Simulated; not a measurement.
# ZnNi: a line through an energy map

One line of a two-coordinate grid on ZnNi (P4/mmm, No. 123; 2 atoms in the cell): c/a of the conventional cell is varied, at volume per atom = 10.62 Å³.

Computed with an electronic-structure code (DFT PBE, scalar-relativistic, plane waves, PAW, unless a step's input says otherwise).

16 further runs of the same task are left out: 16 set aside as unsound or not needed.

### Step 1. The structure to begin with

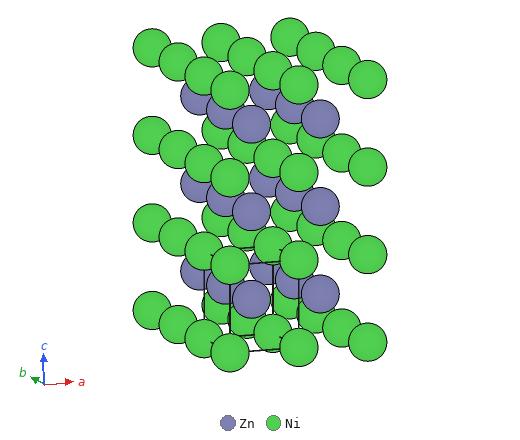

Start, viewed slightly off an axis; zinc blue, nickel green. 2×3×3 cells are drawn. Atoms on the faces are drawn again on the opposite ones.

Coordinates:

```xyz
2
Lattice="1.9032 -1.9147 0.2104 1.9032 1.9147 0.2104 -0.3618 0.0000 3.2722" Properties=species:S:1:pos:R:3 pbc="T T T"
Zn    1.7223    0.0000    1.8466
Ni    0.0000    0.0000    0.0000
```

It goes back to an entry of the Materials Project, which need not be the stable form.

It is the result of an earlier relaxation at this level (volume 12.07 Å³/atom; gap on the mesh: none (metal)).

### Step 2. The scan

The energy is mapped over volume and the cell's shape.

First coordinate, volume per atom: 7 values from 10.62 to 13.52 Å³. Second coordinate, c/a of the conventional cell: 7 values from 1.122 to 1.317.

Nothing else is relaxed (symmetry fixes all fractional coordinates). Energies count from the relaxed crystal. Points are written as (first, second).

### Step 3. Point (10.62 Å³, 1.122)

input.yaml reads:

```yaml
crystal:
  lattice:
    - [1.8732577671, -1.8845316263, 0.207132698]
    - [1.8732577671, 1.8845316263, 0.207132698]
    - [-0.3286608473, 0.0, 2.9725419829]
  atoms:
    - { symbol: Zn, position: [0.5, 0.5, 0.5] }
    - { symbol: Ni, position: [0.0, 0.0, 0.0] }
basis:
  ecutwfc: 520.0
kpoints:
  mp_grid: { grid: [18, 18, 16] }
hamiltonian:
  xc: pbe
scf:
  occupations: { method: gaussian, width: 0.15 }
output:
  forces: true
  stress: true
  eigenvalues: true
```

Started as:

```sh
dft run input.yaml --threads 2 --pin off --max-ram 4096MiB --backend cpu --events-out ev --progress --plain --runs-dir out
```

What it wrote, shortened:

```text
Warning: 4 symmetry operations that the atoms keep within the bar at which the run's group was sought (crystal.symmetry.tolerance 1.0e-5, or twice it) were not taken beside the 4 unitary ones that the detection took (of a slab, those that keep its plane). If the more symmetric cell is [...]
Warning: RAYON_NUM_THREADS=2 ignored (pool sized by the plan → 2); use --threads N
[...]
Pseudopotentials: kind: paw
Pseudopotential: Zn, paw, valence charge 12, recommended cutoff 420 eV (normal), Zn.paw
Pseudopotential: Ni, paw, valence charge 18, recommended cutoff 420 eV (normal), Ni.paw
Functional definition: PBE
[...]
Crystal: 2 atoms, lattice volume = 21.244 Å³
Basis set: ecut = 520 eV, 559 PW (Γ), exchange–correlation on 40×40×48 points (8 copies of the dense FFT grid, shifted against one another)
Bands: 19, of which v1, the nominal top of the filled ones, is band 15 counted from 1 (14 counted from 0)
Symmetry: 4 space group operations
Space group: C2/m (ITA 12), of the structure as read, at distance tolerance 2.8e-5 Å
k-points: 1379 of 5184
[...]
SCF iter   1: F=—  HF=-9159.046236 eV  |F-HF|=—  |Δ(HF+E_count)|=         —  Δρ=5.21e-3  dr2=2.82e-3  ethr=1.77e-3  ⟨swp⟩=5.6  Hψ=127910  notcnv=0
[...]
SCF iter   6: F=-9159.045970 eV  HF=-9159.045970 eV  |F-HF|=5.04e-9  |Δ(HF+E_count)|=   3.39e-7  Δρ=1.50e-5  dr2=1.09e-8  ethr=3.33e-10  ⟨swp⟩=7.8  Hψ=152475  notcnv=0
[...]
SCF converged after 6 iterations
Free energy (F): -9159.045970 eV
[...]
E sigma→0 (E₀):  -9159.042250 eV
Entropy (-TS):   -0.007441 eV (-3.720 meV/atom)
Fermi energy:    17.714464 eV
[...]
--- Forces (eV/Å), atoms counted from 1 ---
  atom   1  Zn     0.00000000     0.00000000     0.00000000
  atom   2  Ni     0.00000000     0.00000000     0.00000000
[...]
--- Stress (GPa, compression-positive) ---
       25.029167       0.000000      -0.262097
        0.000000      25.019145       0.000000
       -0.262097       0.000000      27.358268
  P = ⅓ Tr σ = 25.8022 GPa (258.022 kbar)
--- Band table (eV; the first three rows and the last of 1379) ---
  k-point 0: bands = ["-85.4531", "-45.8571", "-45.8486", "-45.8486", "6.5605", "9.5452", "9.5938", "10.6037", "10.6039", "10.7763", "15.0148", "15.2459", "16.6155", "16.6155", "16.7644", "22.5863", "27.0204", "27.0207", "29.2797"]
[...]
```

Run time: 12 s. Hardware: 2 threads of Intel Xeon Platinum 8488C (Sapphire Rapids), shared host; peak memory 0.93 GiB.

On the map this point reads 108 meV/atom.

### Step 4. The run at (10.62 Å³, 1.153)

input.yaml: that of step 3 with these lines changed.

```diff
@@ -2,5 +2,5 @@
   lattice:
-    - [1.8732577671, -1.8845316263, 0.207132698]
-    - [1.8732577671, 1.8845316263, 0.207132698]
-    - [-0.3286608473, 0.0, 2.9725419829]
+    - [1.8566401644, -1.8678140574, 0.2052956301]
+    - [1.8566401644, 1.8678140574, 0.2052956301]
+    - [-0.3345704278, 0.0, 3.0259906255]
   atoms:
```

Started as:

```sh
dft run input.yaml --threads 2 --pin off --max-ram 4096MiB --backend cpu --events-out ev --progress --plain --runs-dir out
```

What it wrote, shortened:

```text
[...]
SCF converged after 6 iterations
Free energy (F): -9159.051115 eV
[...]
E sigma→0 (E₀):  -9159.047776 eV
Entropy (-TS):   -0.006678 eV (-3.339 meV/atom)
Fermi energy:    17.690500 eV
[...]
--- Forces (eV/Å), atoms counted from 1 ---
  atom   1  Zn     0.00000000     0.00000000     0.00000000
  atom   2  Ni    -0.00000000     0.00000000    -0.00000000
[...]
--- Stress (GPa, compression-positive) ---
       25.180048      -0.000000      -0.207990
       -0.000000      25.174853       0.000000
       -0.207990       0.000000      27.025558
  P = ⅓ Tr σ = 25.7935 GPa (257.935 kbar)
--- Band table (eV; the first three rows and the last of 1379) ---
  k-point 0: bands = ["-85.4472", "-45.8634", "-45.8335", "-45.8335", "6.5554", "9.5218", "9.5795", "10.5927", "10.5929", "10.7953", "14.9837", "15.2334", "16.6199", "16.6199", "16.8121", "21.9929", "27.4061", "27.4064", "28.7454"]
[...]
```

It took 14 s on 2 threads of Intel Xeon Platinum 8488C (Sapphire Rapids), shared host; peak memory 0.93 GiB.

That is 105 meV/atom from the zero.

### Step 5. Grid point (10.62 Å³, 1.184)

input.yaml: that of step 4 with these lines changed.

```diff
@@ -2,5 +2,5 @@
   lattice:
-    - [1.8566401644, -1.8678140574, 0.2052956301]
-    - [1.8566401644, 1.8678140574, 0.2052956301]
-    - [-0.3345704278, 0.0, 3.0259906255]
+    - [1.8401822033, -1.8512570914, 0.2034762177]
+    - [1.8401822033, 1.8512570914, 0.2034762177]
+    - [-0.3405817406, 0.0, 3.0803593762]
   atoms:
```

Started as:

```sh
dft run input.yaml --threads 2 --pin off --max-ram 4096MiB --backend cpu --events-out ev --progress --plain --runs-dir out
```

What it wrote, shortened:

```text
Warning: 4 symmetry operations that the atoms keep within the bar at which the run's group was sought (crystal.symmetry.tolerance 1.0e-5, or twice it) were not taken beside the 4 unitary ones that the detection took (of a slab, those that keep its plane). If the more symmetric cell is [...]
Warning: RAYON_NUM_THREADS=2 ignored (pool sized by the plan → 2); use --threads N
[...]
[... 4 set-up lines as earlier in the session ...]
[...]
Crystal: 2 atoms, lattice volume = 21.244 Å³
Basis set: ecut = 520 eV, 575 PW (Γ), exchange–correlation on 40×40×48 points (8 copies of the dense FFT grid, shifted against one another)
Bands: 19, of which v1, the nominal top of the filled ones, is band 15 counted from 1 (14 counted from 0)
[... 2 set-up lines as earlier in the session ...]
k-points: 1379 of 5184
[...]
SCF iter   1: F=—  HF=-9159.054269 eV  |F-HF|=—  |Δ(HF+E_count)|=         —  Δρ=2.80e-3  dr2=8.95e-4  ethr=1.77e-3  ⟨swp⟩=5.5  Hψ=126392  notcnv=0
[...]
SCF iter   6: F=-9159.054450 eV  HF=-9159.054450 eV  |F-HF|=3.71e-9  |Δ(HF+E_count)|=   1.09e-7  Δρ=1.95e-5  dr2=4.51e-8  ethr=3.33e-10  ⟨swp⟩=7.0  Hψ=141711  notcnv=0
[...]
SCF converged after 6 iterations
Free energy (F): -9159.054450 eV
[...]
E sigma→0 (E₀):  -9159.051206 eV
Entropy (-TS):   -0.006488 eV (-3.244 meV/atom)
Fermi energy:    17.662495 eV
[...]
--- Forces (eV/Å), atoms counted from 1 ---
  atom   1  Zn     0.00000000    -0.00000000     0.00000000
  atom   2  Ni     0.00000000     0.00000000    -0.00000000
[...]
--- Stress (GPa, compression-positive) ---
       25.504601      -0.000000      -0.096619
       -0.000000      25.510309      -0.000000
       -0.096619      -0.000000      26.355021
  P = ⅓ Tr σ = 25.7900 GPa (257.900 kbar)
--- Band table (eV; the first three rows and the last of 1379) ---
  k-point 0: bands = ["-85.4384", "-45.8690", "-45.8141", "-45.8141", "6.5490", "9.4943", "9.5620", "10.5827", "10.5829", "10.8113", "14.9551", "15.2129", "16.6285", "16.6285", "16.8658", "21.4234", "27.7976", "27.7979", "28.2099"]
[...]
```

Run time: 12 s. Hardware: 2 threads of Intel Xeon Platinum 8488C (Sapphire Rapids), shared host; peak memory 0.93 GiB.

Energy on the map's scale: 103 meV/atom.

### Step 6. Grid point (10.62 Å³, 1.216)

input.yaml: that of step 5 with these lines changed.

```diff
@@ -2,5 +2,5 @@
   lattice:
-    - [1.8401822033, -1.8512570914, 0.2034762177]
-    - [1.8401822033, 1.8512570914, 0.2034762177]
-    - [-0.3405817406, 0.0, 3.0803593762]
+    - [1.8238543569, -1.8348310235, 0.2016711966]
+    - [1.8238543569, 1.8348310235, 0.2016711966]
+    - [-0.3467070571, 0.0, 3.135759223]
   atoms:
```

Started as:

```sh
dft run input.yaml --threads 2 --pin off --max-ram 4096MiB --backend cpu --events-out ev --progress --plain --runs-dir out
```

What it wrote, shortened:

```text
Warning: 4 symmetry operations that the atoms keep within the bar at which the run's group was sought (crystal.symmetry.tolerance 1.0e-5, or twice it) were not taken beside the 4 unitary ones that the detection took (of a slab, those that keep its plane). If the more symmetric cell is [...]
Warning: RAYON_NUM_THREADS=2 ignored (pool sized by the plan → 2); use --threads N
[...]
[... 4 set-up lines as earlier in the session ...]
[...]
Crystal: 2 atoms, lattice volume = 21.244 Å³
Basis set: ecut = 520 eV, 575 PW (Γ), exchange–correlation on 40×40×48 points (8 copies of the dense FFT grid, shifted against one another)
Bands: 19, of which v1, the nominal top of the filled ones, is band 15 counted from 1 (14 counted from 0)
[... 2 set-up lines as earlier in the session ...]
k-points: 1379 of 5184
[...]
SCF iter   1: F=—  HF=-9159.054707 eV  |F-HF|=—  |Δ(HF+E_count)|=         —  Δρ=1.78e-3  dr2=3.33e-4  ethr=1.77e-3  ⟨swp⟩=5.4  Hψ=125521  notcnv=0
[...]
SCF iter   6: F=-9159.054912 eV  HF=-9159.054912 eV  |F-HF|=5.13e-9  |Δ(HF+E_count)|=   4.54e-8  Δρ=1.25e-5  dr2=1.56e-8  ethr=3.33e-10  ⟨swp⟩=6.7  Hψ=137398  notcnv=0
[...]
SCF converged after 6 iterations
Free energy (F): -9159.054912 eV
[...]
E sigma→0 (E₀):  -9159.051536 eV
Entropy (-TS):   -0.006752 eV (-3.376 meV/atom)
Fermi energy:    17.635426 eV
[...]
--- Forces (eV/Å), atoms counted from 1 ---
  atom   1  Zn    -0.00000000     0.00000000    -0.00000000
  atom   2  Ni     0.00000000     0.00000000     0.00000000
[...]
--- Stress (GPa, compression-positive) ---
       25.949696      -0.000000       0.051180
       -0.000000      25.969855       0.000000
        0.051180       0.000000      25.479661
  P = ⅓ Tr σ = 25.7997 GPa (257.997 kbar)
--- Band table (eV; the first three rows and the last of 1379) ---
  k-point 0: bands = ["-85.4284", "-45.8737", "-45.7925", "-45.7925", "6.5413", "9.4629", "9.5421", "10.5743", "10.5745", "10.8251", "14.9272", "15.1841", "16.6404", "16.6405", "16.9233", "20.8764", "27.6765", "28.1956", "28.1958"]
[...]
```

Wall time 15 s (2 threads of Intel Xeon Platinum 8488C (Sapphire Rapids), shared host); peak memory 0.94 GiB.

Energy on the map's scale: 103 meV/atom.

### Step 7. The run at (10.62 Å³, 1.282)

input.yaml: that of step 6 with these lines changed.

```diff
@@ -2,5 +2,5 @@
   lattice:
-    - [1.8238543569, -1.8348310235, 0.2016711966]
-    - [1.8238543569, 1.8348310235, 0.2016711966]
-    - [-0.3467070571, 0.0, 3.135759223]
+    - [1.7916598069, -1.8024428069, 0.1981121555]
+    - [1.7916598069, 1.8024428069, 0.1981121555]
+    - [-0.3592790095, 0.0, 3.2494650588]
   atoms:
```

Started as:

```sh
dft run input.yaml --threads 2 --pin off --max-ram 4096MiB --backend cpu --events-out ev --progress --plain --runs-dir out
```

What it wrote, shortened:

```text
[...]
SCF converged after 6 iterations
Free energy (F): -9159.045810 eV
[...]
E sigma→0 (E₀):  -9159.042018 eV
Entropy (-TS):   -0.007584 eV (-3.792 meV/atom)
Fermi energy:    17.593520 eV
[...]
--- Forces (eV/Å), atoms counted from 1 ---
  atom   1  Zn     0.00000000     0.00000000     0.00000000
  atom   2  Ni     0.00000000     0.00000000     0.00000000
[...]
--- Stress (GPa, compression-positive) ---
       27.033968       0.000000       0.387490
        0.000000      27.087550       0.000000
        0.387491       0.000000      23.559480
  P = ⅓ Tr σ = 25.8937 GPa (258.937 kbar)
--- Band table (eV; the first three rows and the last of 1379) ---
  k-point 0: bands = ["-85.4049", "-45.8735", "-45.7474", "-45.7474", "6.5225", "9.3884", "9.4971", "10.5634", "10.5636", "10.8472", "14.8688", "15.1064", "16.6759", "16.6759", "17.0443", "19.8513", "26.6288", "29.0097", "29.0099"]
[...]
```

It took 15 s on 2 threads of Intel Xeon Platinum 8488C (Sapphire Rapids), shared host; peak memory 0.93 GiB.

Energy on the map's scale: 108 meV/atom.

### Step 8. Grid point (10.62 Å³, 1.317)

input.yaml: that of step 7 with these lines changed.

```diff
@@ -2,5 +2,5 @@
   lattice:
-    - [1.7916598069, -1.8024428069, 0.1981121555]
-    - [1.7916598069, 1.8024428069, 0.1981121555]
-    - [-0.3592790095, 0.0, 3.2494650588]
+    - [1.7757415909, -1.7864288361, 0.1963524411]
+    - [1.7757415909, 1.7864288361, 0.1963524411]
+    - [-0.3657492044, 0.0, 3.3079841254]
   atoms:
```

Started as:

```sh
dft run input.yaml --threads 2 --pin off --max-ram 4096MiB --backend cpu --events-out ev --progress --plain --runs-dir out
```

What it wrote, shortened:

```text
Warning: 4 symmetry operations that the atoms keep within the bar at which the run's group was sought (crystal.symmetry.tolerance 1.0e-5, or twice it) were not taken beside the 4 unitary ones that the detection took (of a slab, those that keep its plane). If the more symmetric cell is [...]
Warning: RAYON_NUM_THREADS=2 ignored (pool sized by the plan → 2); use --threads N
[...]
[... 4 set-up lines as earlier in the session ...]
[...]
Crystal: 2 atoms, lattice volume = 21.244 Å³
Basis set: ecut = 520 eV, 553 PW (Γ), exchange–correlation on 40×40×50 points (8 copies of the dense FFT grid, shifted against one another)
Bands: 19, of which v1, the nominal top of the filled ones, is band 15 counted from 1 (14 counted from 0)
[... 2 set-up lines as earlier in the session ...]
k-points: 1379 of 5184
[...]
SCF iter   1: F=—  HF=-9159.035084 eV  |F-HF|=—  |Δ(HF+E_count)|=         —  Δρ=2.76e-3  dr2=6.13e-4  ethr=1.77e-3  ⟨swp⟩=5.4  Hψ=125390  notcnv=0
[...]
SCF iter   6: F=-9159.035205 eV  HF=-9159.035205 eV  |F-HF|=6.61e-8  |Δ(HF+E_count)|=   5.71e-8  Δρ=2.33e-5  dr2=8.19e-8  ethr=3.33e-10  ⟨swp⟩=5.0  Hψ=131052  notcnv=0
[...]
SCF converged after 6 iterations
Free energy (F): -9159.035205 eV
[...]
E sigma→0 (E₀):  -9159.031063 eV
Entropy (-TS):   -0.008285 eV (-4.142 meV/atom)
Fermi energy:    17.587365 eV
[...]
--- Forces (eV/Å), atoms counted from 1 ---
  atom   1  Zn     0.00000000     0.00000000     0.00000000
  atom   2  Ni    -0.00000000     0.00000000     0.00000000
[...]
--- Stress (GPa, compression-positive) ---
       27.722442      -0.000000       0.586911
       -0.000000      27.796484      -0.000000
        0.586911      -0.000000      22.466552
  P = ⅓ Tr σ = 25.9952 GPa (259.952 kbar)
--- Band table (eV; the first three rows and the last of 1379) ---
  k-point 0: bands = ["-85.3938", "-45.8690", "-45.7270", "-45.7270", "6.5115", "9.3461", "9.4732", "10.5620", "10.5622", "10.8570", "14.8353", "15.0572", "16.6981", "16.6981", "17.1049", "19.3708", "26.1155", "29.4275", "29.4276"]
[...]
```

It took 13 s on 2 threads of Intel Xeon Platinum 8488C (Sapphire Rapids), shared host; peak memory 0.93 GiB.

On the map this point reads 113 meV/atom.

### Step 9. What came out

```
c/a of the conventional cell  step  energy (meV/atom)  slope (meV/atom per unit)  pressure (GPa)
                       1.122     3                108                        −94           25.80
                       1.153     4                105                        −72           25.79
                       1.184     5                103                        −32           25.79
                       1.216     6                103                         18           25.80
                       1.249     –                105                         66           25.83
                       1.282     7                108                        123           25.89
                       1.317     8                113                        181           26.00
```

Energies count from the relaxed crystal. Rows without a step come from runs not printed here or follow by symmetry. Slopes come from the forces (and the stress, where the cell changes), not from differences of energies.

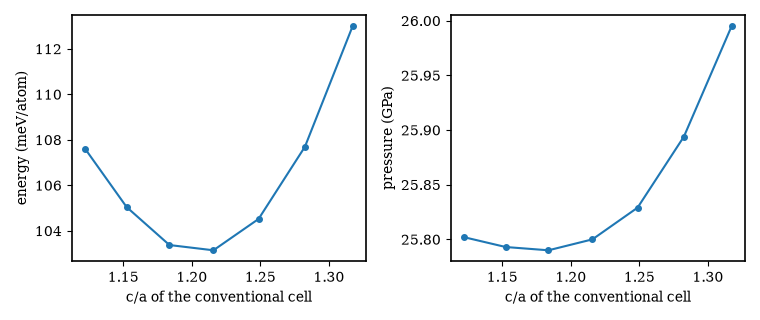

Energy and pressure along the line.

**Reading.** Along the line the energy is lowest at 1.216, 103 meV/atom from the zero. Energies and slopes round the minimum, fitted together, put the minimum at 1.2043, with a curvature of about 1600 meV/atom per (unit)². The highest point computed, at 1.317, lies 10 meV/atom above the lowest. This is one cut through a surface in two coordinates; the map's lowest point lies off it. The final runs have no spin polarisation, so no magnetic state was tried and one may lie lower.
